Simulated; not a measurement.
# Fe: magnetic order against temperature

Fe in the orthorhombic space group Fmmm; a = 2.997 Å, b = 3.883 Å and c = 3.930 Å. Classical Heisenberg spins (512 of them), simulated by Monte Carlo with exchange couplings computed with PBEsol.

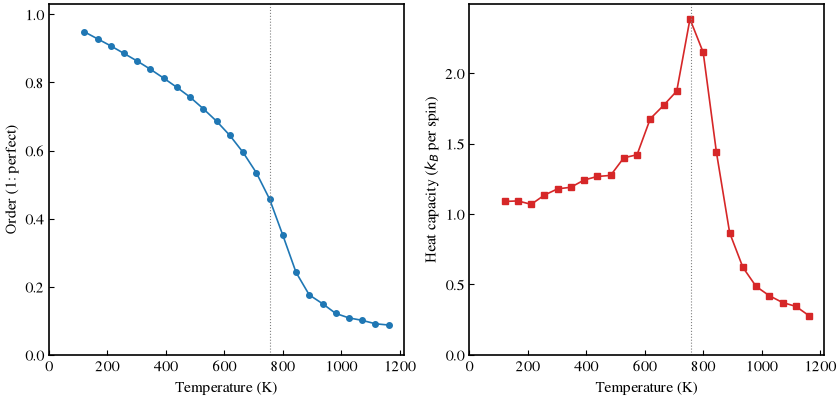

The heat capacity peaks near 758 K, where the ferromagnetic order breaks down. Mean-field theory with the same couplings puts the transition at 1063 K, about 40 % higher, because it leaves out the fluctuations of neighbouring spins. Couplings and temperature belong to the order that was computed; the real material may order differently. Above the peak a little order remains because the simulated piece of crystal is finite, and the scatter of the points is statistical. Towards low temperature the heat capacity tends to one k_B per spin, not to zero: the spins are classical vectors.

This is not the usual form of Fe, which has the space group Im3̄m.

The run (SCF, exchange couplings and bands, from a saved state, PBEsol, spin-polarised, Fe, 1 atom, k-mesh 16×16×16, cutoff 420 eV) took 23 min on 2 threads of Arm Neoverse V2, shared host. The earlier runs whose files it reads are not counted.
